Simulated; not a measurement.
## PdSe2O5: single-point calculation

The run: single-point calculation of PdSe2O5 (16 atoms in the cell). Method and program: DFT r2SCAN, scalar-relativistic, plane waves, PAW, no spin polarisation.

The structure derives from an entry of the Crystallography Open Database. Figures and captions count atoms from 1; the log counts them from 0 in places.

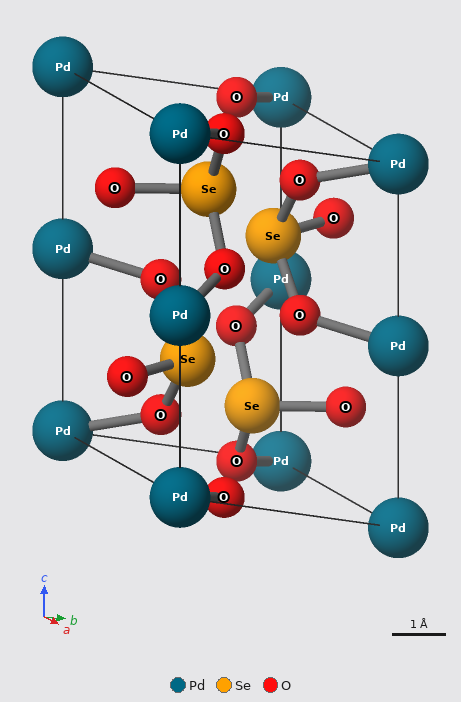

*The structure (ball-and-stick view of the cell of the calculation, seen slightly off an axis).*

Near neighbours in the crystal (not all of them lie inside the picture): Pd has 4 O at 2.02 Å; Se has 3 O at 1.67 to 1.79 Å; O has 1 Pd at 2.02 Å and 1 Se at 1.67 to 1.69 Å; O has 2 Se at 1.79 Å.

**Input file**
```yaml
crystal:
  lattice:
    - [0.0, -5.55, 0.0]
    - [-6.0988, 2.775, 0.0]
    - [2.2128754412, 0.0, -6.8511942296]
  atoms:
    - { symbol: Pd, position: [0.0, 0.0, 0.5] }
    - { symbol: Pd, position: [0.0, 0.0, 0.0] }
    - { symbol: Se, position: [0.54937, 0.27712, 0.3207] }
    - { symbol: Se, position: [0.27225, 0.72288, 0.1793] }
    - { symbol: Se, position: [0.45063, 0.72288, 0.6793] }
    - { symbol: Se, position: [0.72775, 0.27712, 0.8207] }
    - { symbol: O, position: [0.3586, 0.2572, 0.5029] }
    - { symbol: O, position: [0.1014, 0.7428, 0.9971] }
    - { symbol: O, position: [0.6414, 0.7428, 0.4971] }
    - { symbol: O, position: [0.8986, 0.2572, 0.0029] }
    - { symbol: O, position: [0.5516, 0.0, 0.25] }
    - { symbol: O, position: [0.4484, 0.0, 0.75] }
    - { symbol: O, position: [0.3578, 0.258, 0.1313] }
    - { symbol: O, position: [0.0998, 0.742, 0.3687] }
    - { symbol: O, position: [0.6422, 0.742, 0.8687] }
    - { symbol: O, position: [0.9002, 0.258, 0.6313] }
basis:
  ecutwfc: 500
  fft_grid_basis: typed
kpoints:
  mp_grid: { grid: [6, 6, 4] }
hamiltonian:
  xc: r2scan
  pseudopotentials: { kind: paw }
scf:
  occupations: { method: gaussian, width: 0.05 }
output:
  forces: true
  stress: true
  eigenvalues: true
  bader: true
  write_density: true
  volumetric_format: npy
```

Launched with:
```bash
dft run input.yaml --threads 4 --pin off --max-ram 8192MiB --backend cpu --events-out ev --progress --plain --runs-dir out
```

**Log**
```
Engine: dft, aarch64-unknown-linux-gnu
Pseudopotentials: kind: paw
Pseudopotential: Pd, paw, valence charge 18, recommended cutoff 500 eV (meta_gga), Pd.paw
Pseudopotential: Se, paw, valence charge 16, recommended cutoff 500 eV (meta_gga), Se.paw
Pseudopotential: O, paw, valence charge 6, recommended cutoff 500 eV (meta_gga), O.paw
Functional definition: r2SCAN
  parameter k0 = 0.174
  parameter k1 = 0.065
  parameter a1 = 4.9479
  exchange = r2scan_x(k0 = k0, k1 = k1, a1 = a1)
  correlation = r2scan_c
Crystal: 16 atoms, lattice volume = 231.902 Å³
Basis set: ecut = 500 eV, 5869 PW (Γ), exchange–correlation on 180×200×216 points (64 copies of the dense FFT grid, shifted against one another)
Bands: 96, of which v1, the nominal top of the filled ones, is band 80 counted from 1 (79 counted from 0)
Symmetry: 4 space group operations
Space group: C2/c (ITA 15), of the structure as read, at distance tolerance 6.1e-5 Å
k-points: 47 of 144
Non-local potential: Pd, projectors of the file, l = 0: 2, l = 1: 2, l = 2: 2, l = 3: 1
Non-local potential: Se, projectors of the file, l = 0: 2, l = 1: 2, l = 2: 3, l = 3: 1
Non-local potential: O, projectors of the file, l = 0: 2, l = 1: 2, l = 2: 1
PAW form: soft (Blöchl's): semilocal exchange-correlation on the pseudo side does not see the compensation charge
PAW frozen core: Pd, regenerated for the run's functional (the file was generated under x = pbe(κ = 0.804, μ = 0.2195149727645171), c = pbe(β = 0.06672455060314922))
PAW frozen core: Se, regenerated for the run's functional (the file was generated under x = pbe(κ = 0.804, μ = 0.2195149727645171), c = pbe(β = 0.06672455060314922))
PAW frozen core: O, regenerated for the run's functional (the file was generated under x = pbe(κ = 0.804, μ = 0.2195149727645171), c = pbe(β = 0.06672455060314922))
PAW one-centre angular grid: Pd, 590 points (default); XC on 160 Gauss nodes
PAW one-centre angular grid: Se, 590 points (default); XC on 160 Gauss nodes
PAW one-centre angular grid: O, 302 points (default); XC on 160 Gauss nodes
Initial density: superposition of atomic densities (neutral atoms: chi_scale 0, normalization atom), corrected by the library's trained network
Initial wavefunctions: pseudopotential atomic-orbital guess
Functional: x = r2scan, c = r2scan; τ floored in thin density (d = 2e-4 eV/Å³)
SCF iter   1: F=—  HF=-41554.713258 eV  |F-HF|=—  |Δ(HF+E_count)|=         —  Δρ=9.71e-3  dr2=1.36e-1  dr2_τ=9.69e-1  ethr=1.77e-3  ⟨swp⟩=5.8  Hψ=16934  notcnv=0  defer=24
preconditioner: auto → Resta (q_TF=auto, 2.565 Å⁻¹)  ε∞=4.6  [insulator: Δε(μ)=1.347 eV  Ē_g=13.052 eV  σ=0.050 eV  W_gap=1.00  n_scr=70 (ndim 8)  ℏωp=24.9 eV  f_vac=0.145  D(μ)=0.00/eV (n_scr^D=0)  ε∞_Penn≈4.6]
SCF iter   2: F=—  HF=-41554.903434 eV  |F-HF|=—  |Δ(HF+E_count)|=   1.90e-1  Δρ=5.22e-3  dr2=2.34e-2  dr2_τ=4.32e-3  ethr=8.53e-5  ⟨swp⟩=2.0  Hψ=7853  notcnv=0  defer=560
SCF iter   3: F=—  HF=-41554.911024 eV  |F-HF|=—  |Δ(HF+E_count)|=   7.59e-3  Δρ=1.75e-3  dr2=5.12e-3  dr2_τ=7.59e-4  ethr=1.46e-5  ⟨swp⟩=2.0  Hψ=6118  notcnv=0  defer=419
automatic band count: iteration 3 solves 93 bands in place of 96: the levels show a gap, and the empty bands left out lie too high to hold charge; the band table lists the bands solved (type scf.n_extra_bands for more)
SCF iter   4: F=—  HF=-41554.911352 eV  |F-HF|=—  |Δ(HF+E_count)|=   3.28e-4  Δρ=3.83e-4  dr2=2.96e-4  dr2_τ=4.42e-5  ethr=3.20e-6  ⟨swp⟩=2.0  Hψ=6208  notcnv=0  defer=419
SCF iter   5: F=—  HF=-41554.911414 eV  |F-HF|=—  |Δ(HF+E_count)|=   6.19e-5  Δρ=1.52e-4  dr2=6.48e-5  dr2_τ=5.67e-6  ethr=1.85e-7  ⟨swp⟩=2.0  Hψ=6396  notcnv=0  defer=419
SCF iter   6: F=—  HF=-41554.911170 eV  |F-HF|=—  |Δ(HF+E_count)|=   2.44e-4  Δρ=6.30e-5  dr2=9.64e-6  dr2_τ=1.02e-6  ethr=4.05e-8  ⟨swp⟩=2.0  Hψ=5926  notcnv=0  defer=419
SCF iter   7: F=—  HF=-41554.911169 eV  |F-HF|=—  |Δ(HF+E_count)|=   1.26e-7  Δρ=2.45e-5  dr2=1.69e-6  dr2_τ=1.25e-7  ethr=6.02e-9  ⟨swp⟩=2.0  Hψ=7525  notcnv=0  defer=419
SCF iter   8: F=—  HF=-41554.911170 eV  |F-HF|=—  |Δ(HF+E_count)|=   4.40e-7  Δρ=1.03e-5  dr2=3.08e-7  dr2_τ=1.70e-8  ethr=1.06e-9  ⟨swp⟩=2.0  Hψ=7525  notcnv=0  defer=419
SCF iter   9: F=-41554.911170 eV  HF=-41554.911170 eV  |F-HF|=1.34e-8  |Δ(HF+E_count)|=   4.21e-8  Δρ=3.82e-6  dr2=3.35e-8  dr2_τ=4.00e-9  ethr=6.25e-11  ⟨swp⟩=9.0  Hψ=18025  notcnv=0
SCF 1 converged in 9 iterations: F = -41554.911170 eV  dr2 = 3.35e-8
  greatest PAW one-centre occupation: 1.003 electrons in one spin orbital (limit 2), on the Pd atom at site 1 (counted from 0), in its partial waves of l = 0
SCF converged after 9 iterations
Free energy (F): -41554.911170 eV
Harris-Foulkes:  -41554.911170 eV  (|F-HF|=1.34e-8)
Internal energy: -41554.911170 eV  (E = F + TS)
E sigma→0 (E₀):  -41554.911170 eV
Fermi energy:    7.663927 eV
--- Per-component energies (eV) ---
  E_band       = -2700.431323
  E_kinetic    = 3247.591065
  E_local      = -20863.346469  (includes V_loc(G=0)·N_el)
  E_nonlocal   = -1434.148069
  E_hartree    = 9213.482466
  E_xc         = -1433.360387
  E_vxc        = -1930.286322  (∫ρ·V_xc dr)
  E_paw        = -16864.348264  (= ΣΔE_a)
  E_vpaw       = -272.507462  (= ΣTr[D̂ρ^β])
  E_aug_tail   = 0.009287  (compensation charges beyond the density's cutoff)
  E_vtau       = 125.274688  (kinetic-family band-sum trace: ∫τ·v_τ [+ j·A + Jᵃ·Aᵃ] dr)
  E_ewald      = -13412.508136
  E_core_change = -8.282663  (= ΣΔE_core)
  E_smearing   = -0.000000  (= −TS)
  E_closure    = 0.000000  (closes the sum)
  Σ components = -41554.911170   (vs F -41554.911170, Δ=0.00e0)
--- Forces (eV/Å), atoms counted from 1 ---
  atom   1  Pd     0.00000000     0.00000000     0.00000000
  atom   2  Pd     0.00000000     0.00000000     0.00000000
  atom   3  Se    -0.29755656    -0.18849987    -0.12649282
  atom   4  Se     0.29755656    -0.18849987     0.12649282
  atom   5  Se     0.29755656     0.18849987     0.12649282
  atom   6  Se    -0.29755656     0.18849987    -0.12649282
  atom   7  O      0.02300036     0.04895486    -0.19120108
  atom   8  O     -0.02300036     0.04895486     0.19120108
  atom   9  O     -0.02300036    -0.04895486     0.19120108
  atom  10  O      0.02300036    -0.04895486    -0.19120108
  atom  11  O      0.00000000    -0.17847465     0.00000000
  atom  12  O      0.00000000     0.17847465    -0.00000000
  atom  13  O     -0.09675454     0.09041515     0.20159860
  atom  14  O      0.09675454     0.09041515    -0.20159860
  atom  15  O      0.09675454    -0.09041515    -0.20159860
  atom  16  O     -0.09675454    -0.09041515     0.20159860
  max |Σ_I F_I| component: 5.55e-17 eV/Å
--- Stress (GPa, compression-positive) ---
        2.914589       0.000000       0.082690
        0.000000       2.614706      -0.000000
        0.082691      -0.000000       2.453403
  P = ⅓ Tr σ = 2.6609 GPa (26.609 kbar)
--- Band table (eV; the first three rows and the last of 47) ---
  k-point 0: bands = ["-79.1534", "-79.1532", "-44.3911", "-44.3906", "-44.3682", "-44.3665", "-44.2454", "-44.2449", "-44.2412", "-44.2409", "-44.2248", "-44.2244", "-44.2242", "-44.2238", "-44.0902", "-44.0901", "-44.0872", "-44.0871", "-44.0734", "-44.0732", "-44.0729", "-44.0728", "-44.0113", "-44.0109", "-44.0105", "-44.0105", "-43.3766", "-43.3701", "-16.4060", "-15.9946", "-15.0950", "-15.0700", "-13.6047", "-13.5179", "-13.4874", "-13.1883", "-13.0835", "-12.9973", "-6.5827", "-6.3713", "-4.5801", "-4.3232", "-1.2672", "-1.2431", "-0.9771", "-0.5994", "-0.4103", "0.0161", "0.3941", "0.7241", "1.3613", "1.3949", "1.6591", "1.8307", "2.2115", "2.5711", "2.7805", "3.1133", "3.1519", "3.4298", "3.4609", "3.7053", "3.7146", "3.7647", "4.0263", "4.0884", "4.1627", "4.2007", "4.2223", "4.5544", "4.7820", "4.9607", "5.3755", "5.5619", "6.0243", "6.0761", "6.3071", "6.4257", "6.6221", "6.9227", "8.6401", "8.9628", "9.9802", "10.9772", "11.5192", "11.8609", "12.1771", "12.2495", "12.8931", "13.0666", "13.1259", "13.2566", "13.2679"]
  k-point 1: bands = ["-79.1534", "-79.1532", "-44.3911", "-44.3907", "-44.3680", "-44.3668", "-44.2454", "-44.2449", "-44.2412", "-44.2410", "-44.2248", "-44.2245", "-44.2241", "-44.2238", "-44.0901", "-44.0901", "-44.0872", "-44.0872", "-44.0734", "-44.0732", "-44.0729", "-44.0728", "-44.0112", "-44.0109", "-44.0105", "-44.0105", "-43.3756", "-43.3710", "-16.3539", "-16.0652", "-15.0889", "-15.0722", "-13.5979", "-13.5596", "-13.3760", "-13.1755", "-13.1029", "-13.0522", "-6.5530", "-6.4039", "-4.5435", "-4.3631", "-1.2663", "-1.2524", "-0.8370", "-0.4670", "-0.3404", "-0.0425", "0.1199", "0.4601", "1.3817", "1.4614", "1.7310", "1.8093", "2.1016", "2.6253", "3.0662", "3.0786", "3.1686", "3.4577", "3.5328", "3.6539", "3.7769", "3.8461", "3.9608", "4.0543", "4.0754", "4.1862", "4.2093", "4.5207", "4.7224", "4.8270", "5.5030", "5.6809", "5.9839", "6.1927", "6.3569", "6.3783", "6.5908", "6.7232", "8.6987", "8.9666", "10.2024", "10.8378", "11.4952", "11.7534", "12.2223", "12.3716", "12.4825", "12.8359", "13.1650", "13.2848", "13.3936"]
  k-point 2: bands = ["-79.1533", "-79.1533", "-44.3909", "-44.3909", "-44.3674", "-44.3674", "-44.2451", "-44.2451", "-44.2411", "-44.2411", "-44.2246", "-44.2246", "-44.2239", "-44.2239", "-44.0901", "-44.0901", "-44.0872", "-44.0872", "-44.0733", "-44.0733", "-44.0729", "-44.0729", "-44.0111", "-44.0111", "-44.0105", "-44.0105", "-43.3733", "-43.3733", "-16.2184", "-16.2184", "-15.0788", "-15.0788", "-13.5823", "-13.5823", "-13.2035", "-13.2035", "-13.1390", "-13.1390", "-6.4799", "-6.4799", "-4.4549", "-4.4549", "-1.2634", "-1.2634", "-0.4769", "-0.4769", "-0.1852", "-0.1852", "0.0136", "0.0136", "1.4183", "1.4183", "1.7796", "1.7796", "2.3382", "2.3382", "3.1689", "3.1689", "3.4603", "3.4603", "3.6271", "3.6271", "3.8048", "3.8048", "3.8982", "3.8982", "4.0590", "4.0590", "4.4940", "4.4940", "4.6013", "4.6013", "5.7685", "5.7685", "6.0140", "6.0140", "6.4445", "6.4445", "6.5219", "6.5219", "8.8613", "8.8613", "10.5525", "10.5525", "11.8289", "11.8289", "11.8559", "11.8559", "12.8541", "12.8541", "13.0439", "13.0439", "13.4947"]
  k-point 46: bands = ["-79.1534", "-79.1532", "-44.3911", "-44.3907", "-44.3680", "-44.3668", "-44.2452", "-44.2451", "-44.2412", "-44.2409", "-44.2247", "-44.2246", "-44.2240", "-44.2239", "-44.0901", "-44.0901", "-44.0872", "-44.0872", "-44.0734", "-44.0732", "-44.0729", "-44.0728", "-44.0112", "-44.0110", "-44.0106", "-44.0104", "-43.3756", "-43.3710", "-16.2497", "-16.1240", "-15.1754", "-15.0286", "-13.6810", "-13.5137", "-13.2497", "-13.1948", "-13.1916", "-13.0708", "-6.5658", "-6.3050", "-4.7345", "-4.2268", "-1.4825", "-1.0030", "-0.6888", "-0.3799", "-0.1075", "0.0213", "0.1535", "0.1871", "1.1072", "1.4274", "1.8952", "2.0233", "2.1955", "2.3258", "2.7858", "2.9224", "3.0178", "3.2510", "3.3693", "3.5286", "3.6553", "3.7553", "3.8251", "3.9702", "4.2472", "4.3240", "4.5530", "4.6445", "4.7572", "4.9693", "5.6680", "5.9375", "5.9724", "6.2328", "6.3902", "6.4493", "6.6177", "6.8384", "8.4777", "9.2559", "10.1452", "10.5075", "11.7621", "12.2269", "12.3944", "12.6014", "12.6238", "12.7850", "12.8551", "13.0975", "13.1409"]
--- Bader charges: 16 sites ---
  site symbol  charge [e]  shift [e]
     0     Pd      0.9913     0.0035
     1     Pd      0.9913     0.0035
     2     Se      2.1425     0.0160
     3     Se      2.1425     0.0160
     4     Se      2.1424     0.0160
     5     Se      2.1424     0.0160
     6      O     -1.0580     0.0068
     7      O     -1.0580     0.0068
     8      O     -1.0580     0.0068
     9      O     -1.0580     0.0068
    10      O     -1.0625     0.0067
    11      O     -1.0625     0.0067
    12      O     -1.0489     0.0077
    13      O     -1.0489     0.0077
    14      O     -1.0489     0.0077
    15      O     -1.0489     0.0077
  estimated error of the sums over rays = 2.9e-4 e
```

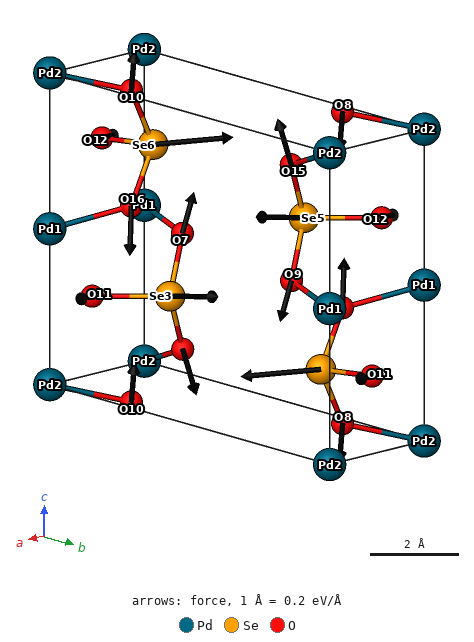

*Forces on the atoms as black arrows (ball-and-stick view of the cell of the calculation, seen slightly off an axis; atoms are numbered from 1 in the order of the input).*

The largest act on all 4 Se atoms (0.37 eV/Å); O13, O14, O15, O16 (0.24 eV/Å); O7, O8, O9, O10 (0.20 eV/Å); O11, O12 (0.18 eV/Å). The geometry is not a stationary point of this energy.

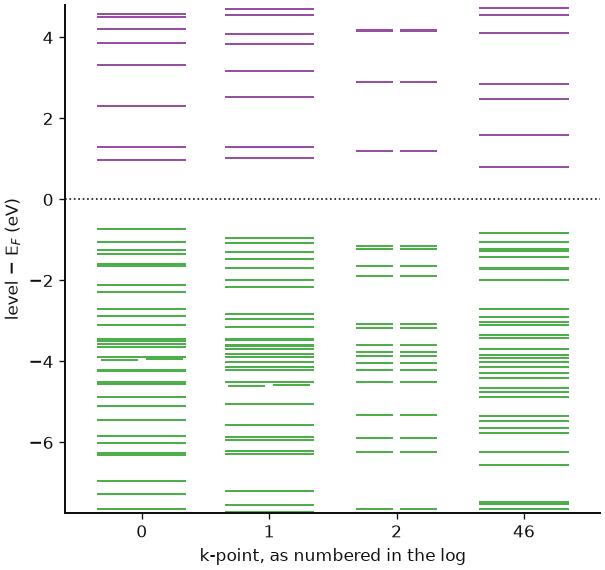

*Kohn–Sham levels near the Fermi level (dotted) at the few k-points that the log prints; levels within 0.02 eV of each other stand side by side.*

Among these points the highest filled and lowest empty levels are 1.56 eV apart; the gap on the full mesh, 1.38 eV, has an edge at a point that isn't printed.

**Results in brief**

| quantity | value |
| --- | --- |
| outcome | converged |
| space group (tolerance 0.01 Å) | C2/c (15) |
| electrons treated | 160 |
| free energy | −41554.9112 eV |
| Fermi energy | 7.664 eV |
| gap on the k-point mesh | 1.38 eV |
| pressure | 2.66 GPa |
| largest force (length of the vector) | 0.374 eV/Å |
| hardware | 4 threads of Arm Neoverse N1, 98 GiB of memory available, shared host |
| wall time | 2.1 min (CPU time 8.5 min) |
| peak memory | 1.9 GiB |
